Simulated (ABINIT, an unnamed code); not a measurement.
## How the form of the self-energy moves the gap of MgH2O2 (C2)

Wanted: the gap of MgH2O2 (C2) under several approximations, with cost.

Method: LDA and many-body steps on it, plane waves, in ABINIT 10.8.3.

## Step 1: Starting point

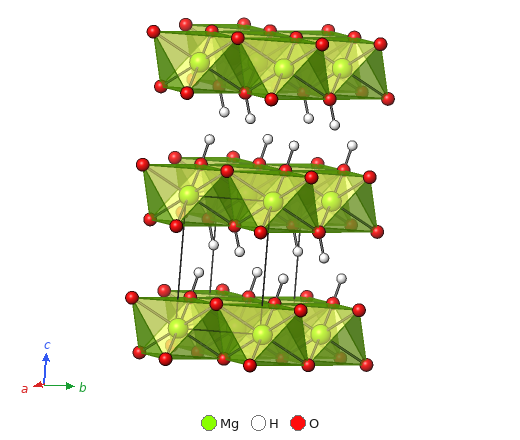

The cell as given, from a free direction (magnesium green, hydrogen white, oxygen red). 1×2×2 cells are drawn. This picture shows the conventional cell, with its axes. Some periodic images of atoms are drawn too.

The cell and positions are those that the Materials Project relaxed with its own functionals (PBE, PBE+U or r2SCAN), kept fixed.

## Step 2: Empty states on the mesh, 4×4×2 mesh, 147 bands

This step: ABINIT 10.8.3; DFT, LDA, plane waves, norm-conserving pseudopotentials.

The sums over transitions need many empty states on a uniform mesh; this step solves for them.

File run.abi:

```
acell 3*1.0 Angstrom
rprim 
  2.757685000000 -1.585117000000 0.000000000000
  2.757685000000 1.585117000000 0.000000000000
  -0.421957000000 0.000000000000 4.872083000000
ntypat 3
znucl 12 1 8
natom 5
typat 1 2 2 3 3
xred 
  0.969525000000 0.030475000000 -0.000000000000
  0.192992000000 0.412424000000 0.592471000000
  0.587576000000 0.807008000000 0.407529000000
  0.283862000000 0.341340000000 0.784642000000
  0.658660000000 0.716138000000 0.215358000000
pp_dirpath "pseudos"
pseudos "Mg.upf, H.upf, O.upf"
ecut 38
ngkpt 4 4 2
nshiftk 1
shiftk 0 0 0
kptopt 1
chksymbreak 0
irdden 1
istwfk *1
nband 147
prtvol 0
optdriver 6
gwr_task "HDIAGO"
paral_kgb 0
occopt 1
indata_prefix "in"
outdata_prefix "out"
tmpdata_prefix "tmp"
```

Launch:

```bash
> OMP_NUM_THREADS=1 mpirun -n 4 abinit run.abi > log
```

The program printed:

```text
.Version 10.8.3 of ABINIT. v10.8.2 released Aug 2026.

 Symmetries : space group C2 (#  5); Bravais mC (1-face-center monocl.)
[... echo of the input left out ...]
== DATASET  1 ==================================================================
-   mpi_nproc: 4, omp_nthreads: 1 (-1 if OMP is not activated)

--- !DatasetInfo
iteration_state: {dtset: 1, }
dimensions: {natom: 5, nkpt: 14, mband: 147, nsppol: 1, nspinor: 1, nspden: 1, mpw: 3246, }
cutoff_energies: {ecut:  38.0, pawecutdg:  -1.0, }
[...]
Direct band gap semiconductor
 Fundamental gap:     3.968 (eV)
   VBM:     0.279 (eV) at k: [ 0.0000E+00,  0.0000E+00,  0.0000E+00]
   CBM:     4.247 (eV) at k: [ 0.0000E+00,  0.0000E+00,  0.0000E+00]
 Direct gap:         3.968 (eV) at k: [ 0.0000E+00,  0.0000E+00,  0.0000E+00]

== END DATASET(S) ==============================================================
================================================================================

 -outvars: echo values of variables after computation  --------
           etotal      0.0000000000E+00
            nband         147
             nkpt          14
          spgroup           5
 [... the other variables as echoed above ...]

 Calculation completed.
```

Wall time 82 s (4 MPI ranks of Arm Neoverse V2, shared host); peak memory 2.5 GiB; 5.5 min of CPU time.

This step gave:

| Property | Result |
| --- | --- |
| gap | 3.968 eV |
| k of the valence top | 0, 0, 0 |
| k of the conduction bottom | 0, 0, 0 |
| least direct gap | 3.968 eV |
| k points computed | 14 |
| lowest point of the top converged band, above the valence top | 112.6773 eV |

On this mesh the gap is 3.968 eV.

The density comes from a self-consistent run that is not shown.

## Step 3: Screening, 4×4×2 mesh, 63 bands, screening to 141.5 eV

The RPA dielectric matrix is built and inverted for each q.

This step: RPA screening on LDA, plane waves, norm-conserving pseudopotentials.

Changes to run.abi since step 2:

```diff
@@ -23,10 +23,11 @@
 chksymbreak 0
-irdden 1
 istwfk *1
-nband 147
-prtvol 0
-optdriver 6
-gwr_task "HDIAGO"
-paral_kgb 0
 occopt 1
+irdwfk 1
+optdriver 3
+nband 63
+ecuteps 5.2
+inclvkb 2
+awtr 1
+symchi 1
 indata_prefix "in"
```

The program printed:

```text
.Version 10.8.3 of ABINIT. v10.8.2 released Aug 2026.

 Symmetries : space group C2 (#  5); Bravais mC (1-face-center monocl.)
[... echo of the input left out ...]
== DATASET  1 ==================================================================
-   mpi_nproc: 4, omp_nthreads: 1 (-1 if OMP is not activated)

--- !DatasetInfo
iteration_state: {dtset: 1, }
dimensions: {natom: 5, nkpt: 14, mband: 63, nsppol: 1, nspinor: 1, nspden: 1, mpw: 3246, }
cutoff_energies: {ecut:  38.0, pawecutdg:  -1.0, }
electrons: {nelect:   2.40000000E+01, charge:   0.00000000E+00, occopt:   1.00000000E+00, tsmear:   1.00000000E-02, }

 SCREENING: Calculation of the susceptibility and dielectric matrices

 Based on a program developped by R.W. Godby, V. Olevano, G. Onida, and L. Reining.
 Incorporated in ABINIT by V. Olevano, G.-M. Rignanese, and M. Torrent.
.Using double precision arithmetic ; gwpc =  8

[... cell and pseudopotentials left out ...]
--------------------------------------------------------------------------------

 ==== K-mesh for the wavefunctions ====
 Number of points in the irreducible wedge :    14
[... list of points left out ...]
 Together with  2 symmetry operations and time-reversal symmetry
 yields    32 points in the full Brillouin Zone.

 ==== Q-mesh for the screening function ====
 Number of points in the irreducible wedge :    14
[... list of points left out ...]
 Together with  2 symmetry operations and time-reversal symmetry
 yields    32 points in the full Brillouin Zone.

 setmesh: FFT mesh size selected  =    24x   24x   36
          total number of points  =        20736

 vcoul_init : cutoff-mode = AUXILIARY_FUNCTION
 q-points for optical limit:   1
     1)      0.000010    0.000020    0.000030

- screening: taking advantage of time-reversal symmetry
- Maximum band index for partially occupied states nbvw = 12
- Remaining bands to be divided among processors   nbcw = 51
- Number of bands treated by each node ~12

 Number of electrons calculated from density =   24.0000; Expected =   24.0000
 average of density, n =  0.083496
 r_s =    1.4193
 omega_plasma =   27.8732 [eV]

 calculating chi0 at frequencies [eV] :
  1    0.000000E+00    0.000000E+00
  2    0.000000E+00    2.787325E+01

--------------------------------------------------------------------------------
  q-point number  1        q = ( 0.000000, 0.000000, 0.000000) [r.l.u.]
--------------------------------------------------------------------------------
[... chi0 elements left out ...]
 For q-point:  0.000010 0.000020 0.000030
  dielectric constant =   2.5999
  dielectric constant without local fields =   2.8189

  Average fulfillment of the sum rule on Im[epsilon] for q-point    1 :     48.24  [%]
[... wings left out ...]
  q-point number  2        q = ( 0.250000, 0.000000, 0.000000) [r.l.u.]
--------------------------------------------------------------------------------
[... chi0 elements left out ...]
  Average fulfillment of the sum rule on Im[epsilon] for q-point    2 :     57.49  [%]

 [... 12 further q-points ...]
```

Wall time 19 s (4 MPI ranks); peak memory 0.85 GiB; 74 s of CPU time.

Numbers from this step:

* ε∞ with local fields, on this mesh, along the program's q direction: 2.600
* the same without local fields: 2.819
* plasma frequency: 27.87 eV
* plane waves in the screening matrix: 157

Local fields lower ε∞ by 8 %. On a Γ-centred mesh this coarse the value itself is usually too large, while a short band sum pulls it down.

## Step 4: G0W0, Godby-Needs plasmon pole

The self-energy is evaluated for the states that the input lists, and the levels follow from it, in one-shot runs by the linearised quasiparticle equation.

This step: G0W0 on LDA, plane waves, norm-conserving pseudopotentials.

Changes to run.abi since step 3:

```diff
@@ -26,8 +26,15 @@
 irdwfk 1
-optdriver 3
+optdriver 4
 nband 63
+gwcalctyp 0
+ecutsigx 38
+symsigma 1
+nkptgw 1
+kptgw 
+  0.0000000000 0.0000000000 0.0000000000
+bdgw 
+  11 14
 ecuteps 5.2
-inclvkb 2
-awtr 1
-symchi 1
+irdscr 1
+ppmodel 1
 indata_prefix "in"
```

The program printed:

```text
.Version 10.8.3 of ABINIT. v10.8.2 released Aug 2026.

 Symmetries : space group C2 (#  5); Bravais mC (1-face-center monocl.)
[... echo of the input left out ...]
== DATASET  1 ==================================================================
-   mpi_nproc: 4, omp_nthreads: 1 (-1 if OMP is not activated)

--- !DatasetInfo
iteration_state: {dtset: 1, }
dimensions: {natom: 5, nkpt: 14, mband: 63, nsppol: 1, nspinor: 1, nspden: 1, mpw: 3246, }
cutoff_energies: {ecut:  38.0, pawecutdg:  -1.0, }
electrons: {nelect:   2.40000000E+01, charge:   0.00000000E+00, occopt:   1.00000000E+00, tsmear:   1.00000000E-02, }

 SIGMA: Calculation of the GW corrections

 Based on a program developped by R.W. Godby, V. Olevano, G. Onida, and L. Reining.
 Incorporated in ABINIT by V. Olevano, G.-M. Rignanese, and M. Torrent.
.Using double precision arithmetic ; gwpc =  8

[... cell and pseudopotentials left out ...]
--------------------------------------------------------------------------------

 ==== K-mesh for the wavefunctions ====
 Number of points in the irreducible wedge :    14
[... list of points left out ...]
 Together with  2 symmetry operations and time-reversal symmetry
 yields    32 points in the full Brillouin Zone.

 ==== Q-mesh for screening function ====
 Number of points in the irreducible wedge :    14
[... list of points left out ...]
 Together with  2 symmetry operations and time-reversal symmetry
 yields    32 points in the full Brillouin Zone.

 vcoul_init : cutoff-mode = AUXILIARY_FUNCTION
 q-points for optical limit:   1
     1)      0.000010    0.000020    0.000030
 setmesh: FFT mesh size selected  =    36x   36x   54
          total number of points  =        69984

 Number of electrons calculated from density =   24.0000; Expected =   24.0000
 average of density, n =  0.083496
 r_s =    1.4193
 omega_plasma =   27.8732 [eV]

 === KS Band Gaps ===
  >>>> For spin  1
   Minimum direct gap =   3.9678 [eV], located at k-point      :   0.0000  0.0000  0.0000
   Fundamental gap    =   3.9678 [eV], Top of valence bands at :   0.0000  0.0000  0.0000
                                       Bottom of conduction at :   0.0000  0.0000  0.0000
 SIGMA fundamental parameters:
 PLASMON POLE MODEL  1
 number of plane-waves for SigmaX                 3215
 number of plane-waves for SigmaC and W            157
 number of plane-waves for wavefunctions          3215
 number of bands                                    63
 number of independent spin polarizations            1
 number of spinorial components                      1
 number of k-points in IBZ                          14
 number of q-points in IBZ                          14
 number of symmetry operations                       2
 number of k-points in BZ                           32
 number of q-points in BZ                           32
 number of frequencies for dSigma/dE                 9
 frequency step for dSigma/dE [eV]                0.25
 number of omega for Sigma on real axis              0
 max omega for Sigma on real axis  [eV]           0.00
 zcut for avoiding poles [eV]                     0.10

 EPSILON^-1 parameters (SCR file):
 dimension of the eps^-1 matrix on file            157
 dimension of the eps^-1 matrix used               157
 number of plane-waves for wavefunctions          3215
 number of bands                                    63
 number of q-points in IBZ                          14
 number of frequencies                               2
 number of real frequencies                          1
 number of imag frequencies                          1

 matrix elements of self-energy operator (all in [eV])

 Perturbative Calculation

--- !SelfEnergy_ee
iteration_state: {dtset: 1, }
kpoint     : [   0.000,    0.000,    0.000, ]
spin       : 1
KS_gap     :    3.968
QP_gap     :    6.881
Delta_QP_KS:    2.913
data: !SigmaeeData |
     Band     E0 <VxcDFT>   SigX SigC(E0)      Z dSigC/dE  Sig(E)    E-E0       E
       11   0.244 -19.618 -25.623   4.344   0.805  -0.242 -20.955  -1.337  -1.092
       12   0.279 -19.664 -25.588   4.301   0.805  -0.243 -20.970  -1.306  -1.027
       13   4.247 -11.595  -6.750  -2.981   0.862  -0.160  -9.988   1.607   5.854
       14   8.714  -9.711  -4.378  -3.333   0.871  -0.148  -7.969   1.742  10.456

== END DATASET(S) ==============================================================
================================================================================

 -outvars: echo values of variables after computation  --------
           etotal      0.0000000000E+00
            nband          63
             nkpt          14
          spgroup           5
 [... the other variables as echoed above ...]

 Calculation completed.
```

Elapsed: 3.1 s, on 4 MPI ranks; peak memory 0.58 GiB.

This step gave:

- G0W0 gap on the points computed: 6.881 eV
- starting gap on the mesh: 3.968 eV
- k of the valence top: 0, 0, 0
- k of the conduction bottom: 0, 0, 0
- Z at the valence top: 0.805
- Z at the conduction bottom: 0.862
- least direct G0W0 gap on the computed points: 6.881 eV

The gap on the mesh goes from 3.97 eV to 6.88 eV, a correction of +2.91 eV.

## Step 5: G0W0, von der Linden-Horsch plasmon pole

Changes to run.abi since step 4:

```diff
@@ -38,3 +38,3 @@
 irdscr 1
-ppmodel 1
+ppmodel 3
 indata_prefix "in"
```

The program printed:

```text
.Version 10.8.3 of ABINIT. v10.8.2 released Aug 2026.

 Symmetries : space group C2 (#  5); Bravais mC (1-face-center monocl.)
[... echo of the input left out ...]
== DATASET  1 ==================================================================
-   mpi_nproc: 4, omp_nthreads: 1 (-1 if OMP is not activated)

--- !DatasetInfo
iteration_state: {dtset: 1, }
dimensions: {natom: 5, nkpt: 14, mband: 63, nsppol: 1, nspinor: 1, nspden: 1, mpw: 3246, }
cutoff_energies: {ecut:  38.0, pawecutdg:  -1.0, }
electrons: {nelect:   2.40000000E+01, charge:   0.00000000E+00, occopt:   1.00000000E+00, tsmear:   1.00000000E-02, }

 SIGMA: Calculation of the GW corrections

 Based on a program developped by R.W. Godby, V. Olevano, G. Onida, and L. Reining.
 Incorporated in ABINIT by V. Olevano, G.-M. Rignanese, and M. Torrent.
.Using double precision arithmetic ; gwpc =  8

[... cell and pseudopotentials left out ...]
--------------------------------------------------------------------------------

 ==== K-mesh for the wavefunctions ====
 Number of points in the irreducible wedge :    14
[... list of points left out ...]
 Together with  2 symmetry operations and time-reversal symmetry
 yields    32 points in the full Brillouin Zone.

 ==== Q-mesh for screening function ====
 Number of points in the irreducible wedge :    14
[... list of points left out ...]
 Together with  2 symmetry operations and time-reversal symmetry
 yields    32 points in the full Brillouin Zone.

 vcoul_init : cutoff-mode = AUXILIARY_FUNCTION
 q-points for optical limit:   1
     1)      0.000010    0.000020    0.000030
 setmesh: FFT mesh size selected  =    36x   36x   54
          total number of points  =        69984

 Number of electrons calculated from density =   24.0000; Expected =   24.0000
[...]
number of k-points in IBZ                          14
 number of q-points in IBZ                          14
 number of symmetry operations                       2
 number of k-points in BZ                           32
 number of q-points in BZ                           32
 number of frequencies for dSigma/dE                 9
 frequency step for dSigma/dE [eV]                0.25
 number of omega for Sigma on real axis              0
 max omega for Sigma on real axis  [eV]           0.00
 zcut for avoiding poles [eV]                     0.10

 EPSILON^-1 parameters (SCR file):
 dimension of the eps^-1 matrix on file            157
 dimension of the eps^-1 matrix used               157
 number of plane-waves for wavefunctions          3215
 number of bands                                    63
 number of q-points in IBZ                          14
 number of frequencies                               2
 number of real frequencies                          1
 number of imag frequencies                          1

 matrix elements of self-energy operator (all in [eV])

 Perturbative Calculation

--- !SelfEnergy_ee
iteration_state: {dtset: 1, }
kpoint     : [   0.000,    0.000,    0.000, ]
spin       : 1
KS_gap     :    3.968
QP_gap     :    7.026
Delta_QP_KS:    3.058
data: !SigmaeeData |
     Band     E0 <VxcDFT>   SigX SigC(E0)      Z dSigC/dE  Sig(E)    E-E0       E
       11   0.244 -19.618 -25.623   4.165   0.879  -0.137 -21.236  -1.617  -1.373
       12   0.279 -19.664 -25.588   4.123   0.879  -0.138 -21.247  -1.583  -1.303
       13   4.247 -11.595  -6.750  -3.231   0.914  -0.094 -10.119   1.476   5.723
       14   8.714  -9.711  -4.378  -3.614   0.923  -0.083  -8.124   1.587  10.301

== END DATASET(S) ==============================================================
================================================================================

 -outvars: echo values of variables after computation  --------
           etotal      0.0000000000E+00
            nband          63
             nkpt          14
          spgroup           5
 [... the other variables as echoed above ...]

 Calculation completed.
```

Elapsed: 2.8 s, on 4 MPI ranks; peak memory 0.17 GiB; 11 s of CPU time.

This step gave:

| Property | Result |
| --- | --- |
| G0W0 gap on the points computed | 7.026 eV |
| starting gap on the mesh | 3.968 eV |
| k of the valence top | 0, 0, 0 |
| k of the conduction bottom | 0, 0, 0 |
| Z at the valence top | 0.879 |
| Z at the conduction bottom | 0.914 |
| least direct G0W0 gap on the computed points | 7.026 eV |

Against G0W0 in ABINIT (4×4×2 mesh, 63 bands, screening to 141.5 eV, Godby-Needs plasmon pole), the gap moves by +0.145 eV.

## Step 6: G0W0, Engel-Farid plasmon pole

Changes to run.abi since step 5:

```diff
@@ -38,3 +38,3 @@
 irdscr 1
-ppmodel 3
+ppmodel 4
 indata_prefix "in"
```

The program printed:

```text
.Version 10.8.3 of ABINIT. v10.8.2 released Aug 2026.

 Symmetries : space group C2 (#  5); Bravais mC (1-face-center monocl.)
[... echo of the input left out ...]
== DATASET  1 ==================================================================
-   mpi_nproc: 4, omp_nthreads: 1 (-1 if OMP is not activated)

--- !DatasetInfo
iteration_state: {dtset: 1, }
dimensions: {natom: 5, nkpt: 14, mband: 63, nsppol: 1, nspinor: 1, nspden: 1, mpw: 3246, }
cutoff_energies: {ecut:  38.0, pawecutdg:  -1.0, }
[...]
12   0.279 -19.664 -25.588   4.215   0.822  -0.217 -21.069  -1.405  -1.126
       13   4.247 -11.595  -6.750  -3.070   0.874  -0.144 -10.044   1.551   5.798
       14   8.714  -9.711  -4.378  -3.426   0.883  -0.132  -8.027   1.684  10.398

== END DATASET(S) ==============================================================
================================================================================

 -outvars: echo values of variables after computation  --------
           etotal      0.0000000000E+00
            nband          63
             nkpt          14
          spgroup           5
 [... the other variables as echoed above ...]

 Calculation completed.
```

Elapsed: 2.8 s, on 4 MPI ranks; peak memory 0.17 GiB.

Numbers from this step:

```yaml
g0w0_gap_on_the_points_computed: 6.924 eV
starting_gap_on_the_mesh: 3.968 eV
k_of_the_valence_top: 0, 0, 0
k_of_the_conduction_bottom: 0, 0, 0
least_direct_g0w0_gap_on_the_computed_points: 6.924 eV
```

Against G0W0 in ABINIT (4×4×2 mesh, 63 bands, screening to 141.5 eV, Godby-Needs plasmon pole), the gap moves by +0.043 eV.

## Step 7: One-shot COHSEX

This step: one-shot COHSEX on LDA, plane waves, norm-conserving pseudopotentials.

Changes to run.abi since step 6:

```diff
@@ -28,3 +28,3 @@
 nband 63
-gwcalctyp 0
+gwcalctyp 7
 ecutsigx 38
@@ -38,3 +38,2 @@
 irdscr 1
-ppmodel 4
 indata_prefix "in"
```

The program printed:

```text
.Version 10.8.3 of ABINIT. v10.8.2 released Aug 2026.

 Symmetries : space group C2 (#  5); Bravais mC (1-face-center monocl.)
[... echo of the input left out ...]
== DATASET  1 ==================================================================
-   mpi_nproc: 4, omp_nthreads: 1 (-1 if OMP is not activated)

--- !DatasetInfo
iteration_state: {dtset: 1, }
dimensions: {natom: 5, nkpt: 14, mband: 63, nsppol: 1, nspinor: 1, nspden: 1, mpw: 3246, }
cutoff_energies: {ecut:  38.0, pawecutdg:  -1.0, }
[...]
12   0.279 -19.664 -25.588   2.098   1.000   0.000 -23.490  -3.826  -3.547
       13   4.247 -11.595  -6.750  -4.072   1.000   0.000 -10.823   0.772   5.019
       14   8.714  -9.711  -4.378  -4.387   1.000   0.000  -8.765   0.946   9.660

== END DATASET(S) ==============================================================
================================================================================

 -outvars: echo values of variables after computation  --------
           etotal      0.0000000000E+00
            nband          63
             nkpt          14
          spgroup           5
 [... the other variables as echoed above ...]

 Calculation completed.
```

Wall time 2.1 s (4 MPI ranks); peak memory 0.15 GiB; 8.2 s of CPU time.

This step gave:

```
quasiparticle gap on the points computed              : 8.566 eV
starting gap on the mesh                              : 3.968 eV
k of the valence top                                  : 0, 0, 0
k of the conduction bottom                            : 0, 0, 0
least direct quasiparticle gap on the computed points : 8.566 eV
```

Against G0W0 in ABINIT (4×4×2 mesh, 63 bands, screening to 141.5 eV, Godby-Needs plasmon pole), the gap moves by +1.685 eV.

[end of part 1 of 2]

[Paths, hosts, dates, memory and timing lines, banners, echoed tables and standing remarks are left out of the program output.]

[Logs are printed without paths, hosts, clocks, repeated set-up lines and the standing remarks that a program may print on its own settings, such as how far it seeks lower states.]

[Runs of the session that timed out or met a known fault of the program may be left out.]

[Hosts, paths, dates, database ids (printed as entryN), source tags and the programs' standing remarks are cut or masked in the printed files.]

[G0W0 gaps are taken among the corrected bands and points alone; a level outside them can change the order at an edge.]

[Where the unnamed code stands beside ABINIT at settings called matched, ABINIT's density can come from a denser mesh and the files from another edition; pairs whose starting gaps differed by over 0.03 eV were left out, so agreement reads better than it is.]
